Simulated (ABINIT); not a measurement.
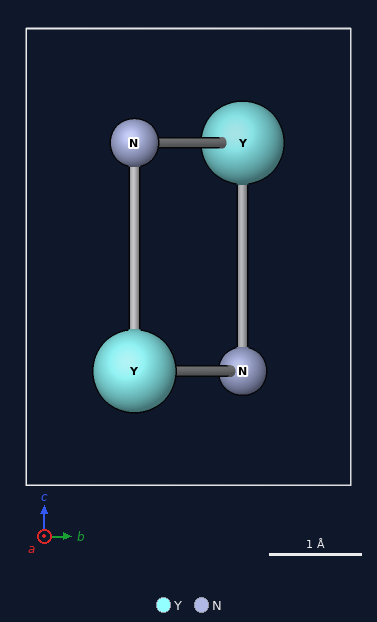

Figure 1. The structure as given in the input (ball-and-stick view of the cell of the calculation, along the a axis). Near neighbours in the crystal (not all of them lie inside the picture): Y has 5 N at 2.36 to 2.50 Å; N has 5 Y at 2.36 to 2.50 Å.

YN: effective mass calculation (part 1 of 3)

System: YN (4 atoms in the cell).
Method: Kohn-Sham DFT of a periodic cell, PBEsol, spin-orbit coupling, JTH PAW PBE v2.0, no spin polarisation (ABINIT 10.8.3).

The structure derives from a Materials Project entry. The geometry was changed: volume scaled by 1.04.

The program's output
```
.Version 10.8.3 of ABINIT
 DATASET    1 : space group P6_3 2 2 (#182); Bravais hP (primitive hexag.)
================================================================================
 Values of the parameters that define the memory need for DATASET  1.
     intxc =       0    ionmov =       0      iscf =      17    lmnmax =      18
     lnmax =       6     mgfft =      40  mpssoang =       3    mqgrid =    3001
     natom =       4  nloc_mem =       2    nspden =       1   nspinor =       2
    nsppol =       1      nsym =      12    n1xccc =       1    ntypat =       2
    occopt =       1   xclevel =       2
       mpw =        2444          nfft =       51840          nkpt =          22
 PAW method is used; the additional fine FFT grid is defined by:
   mgfftf=        60    nfftf =    138240
================================================================================
================================================================================

 DATASET    2 : space group P6_3 2 2 (#182); Bravais hP (primitive hexag.)
================================================================================
 Values of the parameters that define the memory need for DATASET  2.
     intxc =       0    ionmov =       0      iscf =      -2    lmnmax =      18
     lnmax =       6     mgfft =      40  mpssoang =       3    mqgrid =    3001
     natom =       4  nloc_mem =       2    nspden =       1   nspinor =       2
    nsppol =       1      nsym =      12    n1xccc =       1    ntypat =       2
    occopt =       1   xclevel =       2
       mpw =        2413          nfft =       51840          nkpt =           2
 PAW method is used; the additional fine FFT grid is defined by:
   mgfftf=        60    nfftf =    138240
================================================================================
================================================================================

 DATASET    3 : space group P6_3 2 2 (#182); Bravais hP (primitive hexag.)
================================================================================
 Values of the parameters that define the memory need for DATASET  3 (RF).
     intxc =       0      iscf =      -3    lmnmax =      18     lnmax =       6
     mgfft =      40  mpssoang =       3    mqgrid =    3001     natom =       4
  nloc_mem =       2    nspden =       1   nspinor =       2    nsppol =       1
      nsym =      12    n1xccc =       1    ntypat =       2    occopt =       1
   xclevel =       2
      nfft =       51840          nkpt =           2
================================================================================
================================================================================

--------------------------------------------------------------------------------
------------- Echo of variables that govern the present computation ------------
--------------------------------------------------------------------------------
 -outvars: echo values of preprocessed input variables --------
            acell      1.8897261259E+00  1.8897261259E+00  1.8897261259E+00 Bohr
              amu      8.89058500E+01  1.40067400E+01
          chkprim           0
      chksymtnons           0
           diemac      6.00000000E+00
             ecut      2.20000000E+01 Hartree
           getden1          0
           getden2          1
           getden3          1
           getwfk1          0
           getwfk2          0
           getwfk3          2
             iscf1         17
             iscf2         -2
             iscf3         -3
              ixc     -116133
           jdtset        1    2    3
           kptopt1          4
           kptopt2          0
           kptopt3          0
         kptrlatt        6    0    0      0    6    0      0    0    4
          kptrlen1     3.77545183E+01
          kptrlen2     3.00000000E+01
          kptrlen3     3.00000000E+01
            natom           4
            nband1         32
            nband2         38
            nband3         38
           nbdbuf1          0
           nbdbuf2          2
           nbdbuf3          2
           ndtset           3
            ngfft          36      36      40
          ngfftdg          48      48      60
             nkpt1         22
             nkpt2          2
             nkpt3          2
             nqpt1          0
             nqpt2          0
             nqpt3          1
          nspinor           2
            nstep1         80
            nstep2        200
            nstep3        200
             nsym          12
           ntypat           2
        optdriver1          0
        optdriver2          0
        optdriver3          1
        pawcpxocc           2
        pawecutdg      4.40000000E+01 Hartree
        pawspnorb           1
         pawxcdev           0
           prtden1          1
           prtden2          1
           prtden3          0
        prtebands           0
           prteig           0
            prtwf1          0
            prtwf2          1
            prtwf3          0
           rfelfd1          0
           rfelfd2          0
           rfelfd3          2
            rprim      4.0930326983E+00  0.0000000000E+00  0.0000000000E+00
                      -2.0465163492E+00  3.5446702953E+00  0.0000000000E+00
                       0.0000000000E+00  0.0000000000E+00  4.9947076764E+00
           shiftk1     0.00000000E+00  0.00000000E+00  0.00000000E+00
           shiftk2     5.00000000E-01  5.00000000E-01  5.00000000E-01
           shiftk3     5.00000000E-01  5.00000000E-01  5.00000000E-01
          spgroup         182
           tolsym      1.00000000E-06
           tolvrs1     1.00000000E-11
           tolvrs2     0.00000000E+00
           tolvrs3     0.00000000E+00
           tolwfr1     0.00000000E+00
           tolwfr2     1.00000000E-20
           tolwfr3     1.00000000E-20
            typat      1  1  2  2
           useylm           1
           xangst      2.0465163491E+00  1.1815567651E+00  1.2486769191E+00
                      -3.3333527054E-11  2.3631135302E+00  3.7460307573E+00
                       2.0465163491E+00  1.1815567651E+00  3.7460307573E+00
                      -3.3333527054E-11  2.3631135302E+00  1.2486769191E+00
            xcart      3.8673554121E+00  2.2328186883E+00  2.3596573968E+00
                      -6.2991236943E-11  4.4656373765E+00  7.0789721905E+00
                       3.8673554121E+00  2.2328186883E+00  7.0789721905E+00
                      -6.2991236943E-11  4.4656373765E+00  2.3596573968E+00
             xred      6.6666666667E-01  3.3333333333E-01  2.5000000000E-01
                       3.3333333333E-01  6.6666666667E-01  7.5000000000E-01
                       6.6666666667E-01  3.3333333333E-01  7.5000000000E-01
                       3.3333333333E-01  6.6666666667E-01  2.5000000000E-01
            znucl       39.00000    7.00000

================================================================================

 chkinp: Checking input parameters for consistency, jdtset=   1.

 chkinp: Checking input parameters for consistency, jdtset=   2.

 chkinp: Checking input parameters for consistency, jdtset=   3.

================================================================================
== DATASET  1 ==================================================================

--- !DatasetInfo
iteration_state: {dtset: 1, }
dimensions: {natom: 4, nkpt: 22, mband: 32, nsppol: 1, nspinor: 2, nspden: 1, mpw: 2444, }
cutoff_energies: {ecut:  22.0, pawecutdg:  44.0, }
electrons: {nelect:   3.20000000E+01, charge:   0.00000000E+00, occopt:   1.00000000E+00, tsmear:   1.00000000E-02, }
meta: {optdriver: 0, ionmov: 0, optcell: 0, iscf: 17, paral_kgb: 0, }
...

 Real(R)+Recip(G) space primitive vectors, cartesian coordinates (Bohr,Bohr^-1):
 R(1)=  7.7347108  0.0000000  0.0000000  G(1)=  0.1292873  0.0746441  0.0000000
 R(2)= -3.8673554  6.6984561  0.0000000  G(2)=  0.0000000  0.1492881  0.0000000
 R(3)=  0.0000000  0.0000000  9.4386296  G(3)=  0.0000000  0.0000000  0.1059476
 Unit cell volume ucvol=  4.8902126E+02 bohr^3
 Angles (23,13,12)=  9.00000000E+01  9.00000000E+01  1.20000000E+02 degrees

 Coarse grid specifications (used for wave-functions):

 getcut: wavevector=  0.0000  0.0000  0.0000  ngfft=  36  36  40
         ecut(hartree)=     22.000   => boxcut(ratio)=   2.00713

 Fine grid specifications (used for densities):

 getcut: wavevector=  0.0000  0.0000  0.0000  ngfft=  48  48  60
         ecut(hartree)=     44.000   => boxcut(ratio)=   2.07829

--- Pseudopotential description ------------------------------------------------
- pspini: atom type   1  psp file is ./Y.GGA_PBE-JTH.xml
 Pseudopotential format is: paw10
 basis_size (lnmax)=  6 (lmn_size= 18), orbitals=   0   0   1   1   2   2
 Spheres core radius: rc_sph= 2.22006614
 Shapefunction is BESSEL type: shapef(r,l)=aa(1,l)*jl(q(1,l)*r)+aa(2,l)*jl(q(2,l)*r)
 Radius for shape functions =  1.86063522
 Compensation charge density is not taken into account in XC energy/potential

- pspini: atom type   2  psp file is ./N.GGA_PBE-JTH.xml
 Pseudopotential format is: paw10
 basis_size (lnmax)=  4 (lmn_size=  8), orbitals=   0   0   1   1
 Spheres core radius: rc_sph= 1.20497474
 Shapefunction is SIN type: shapef(r)=[sin(pi*r/rshp)/(pi*r/rshp)]**2
 Radius for shape functions =  1.00243812
 Compensation charge density is not taken into account in XC energy/potential

   1.16329317E+03                                ecore*ucvol(ha*bohr**3)
--------------------------------------------------------------------------------

================================================================================

--- !BeginCycle
iteration_state: {dtset: 1, }
solver: {iscf: 17, nstep: 80, nline: 4, wfoptalg: 10, }
tolerances: {tolvrs: 1.00E-11, }
...

     iter   Etot(hartree)      deltaE(h)  residm     nres2
 ETOT  1  -97.570912629053    -9.757E+01 1.350E-01 4.580E+01
 ETOT  2  -97.705026587937    -1.341E-01 1.048E-02 4.335E+01
 ETOT  3  -97.637399876417     6.763E-02 1.344E-02 1.863E+00
 ETOT  4  -97.638879011606    -1.479E-03 4.205E-04 1.580E+00
 ETOT  5  -97.634766265297     4.113E-03 1.921E-04 1.305E-02
 ETOT  6  -97.634821871292    -5.561E-05 4.214E-05 2.917E-03
 ETOT  7  -97.634816189228     5.682E-06 8.997E-06 3.262E-04
 ETOT  8  -97.634817204979    -1.016E-06 3.179E-06 3.065E-05
 ETOT  9  -97.634817241608    -3.663E-08 7.244E-07 8.220E-06
 ETOT 10  -97.634817250651    -9.043E-09 4.069E-07 6.322E-07
 ETOT 11  -97.634817258508    -7.857E-09 8.329E-08 1.392E-08
 ETOT 12  -97.634817261616    -3.109E-09 5.427E-08 3.329E-09
 ETOT 13  -97.634817262711    -1.095E-09 1.026E-08 9.759E-11
 ETOT 14  -97.634817263108    -3.970E-10 7.234E-09 1.284E-11
 ETOT 15  -97.634817263252    -1.440E-10 1.279E-09 2.304E-12

 At SCF step   15       nres2   =  2.30E-12 < tolvrs=  1.00E-11 =>converged.

 Cartesian components of stress tensor (hartree/bohr^3)
  sigma(1 1)=  3.38658946E-04  sigma(3 2)=  0.00000000E+00
  sigma(2 2)=  3.38658946E-04  sigma(3 1)=  0.00000000E+00
  sigma(3 3)=  3.70581350E-04  sigma(2 1)=  7.33937210E-14

--- !ResultsGS
iteration_state: {dtset: 1, }
comment   : Summary of ground state results
lattice_vectors:
- [  7.7347108,   0.0000000,   0.0000000, ]
- [ -3.8673554,   6.6984561,   0.0000000, ]
- [  0.0000000,   0.0000000,   9.4386296, ]
lattice_lengths: [   7.73471,    7.73471,    9.43863, ]
lattice_angles: [ 90.000,  90.000, 120.000, ] # degrees, (23, 13, 12)
lattice_volume:   4.8902126E+02
convergence: {deltae: -1.440E-10, res2:  2.304E-12, residm:  1.279E-09, diffor: null, }
etotal    :  -9.76348173E+01
entropy   :   0.00000000E+00
fermie    :   2.56031489E-01
cartesian_stress_tensor: # hartree/bohr^3
- [  3.38658946E-04,   7.33937210E-14,   0.00000000E+00, ]
- [  7.33937210E-14,   3.38658946E-04,   0.00000000E+00, ]
- [  0.00000000E+00,   0.00000000E+00,   3.70581350E-04, ]
pressure_GPa:  -1.0277E+01
xred      :
- [  6.6667E-01,   3.3333E-01,   2.5000E-01,  Y]
- [  3.3333E-01,   6.6667E-01,   7.5000E-01,  Y]
- [  6.6667E-01,   3.3333E-01,   7.5000E-01,  N]
- [  3.3333E-01,   6.6667E-01,   2.5000E-01,  N]
cartesian_forces: # hartree/bohr
- [  3.48124873E-29,  -3.41682982E-28,  -0.00000000E+00, ]
- [ -1.04437462E-28,   3.81880979E-28,  -0.00000000E+00, ]
- [ -3.48124873E-29,   2.00989989E-29,  -0.00000000E+00, ]
- [  1.04437462E-28,  -6.02969967E-29,  -0.00000000E+00, ]
force_length_stats: {min:   4.01979978E-29, max:   3.95904364E-28, mean:   2.25037050E-28, }
...

 Integrated electronic density in atomic spheres:
 ------------------------------------------------
 Atom  Sphere_radius  Integrated_density
    1        2.22007          8.07357897
    2        2.22007          8.07357897
    3        1.20497          2.51871845
    4        1.20497          2.51871845

================================================================================

 ----iterations are completed or convergence reached----
```

Timing: the ABINIT run behind this (4 atoms in its input) needed 8.9 min (wall time) on one thread of AMD EPYC 7571. Launch command: `abinit run.abi > log 2>&1`. The host was shared with other jobs.
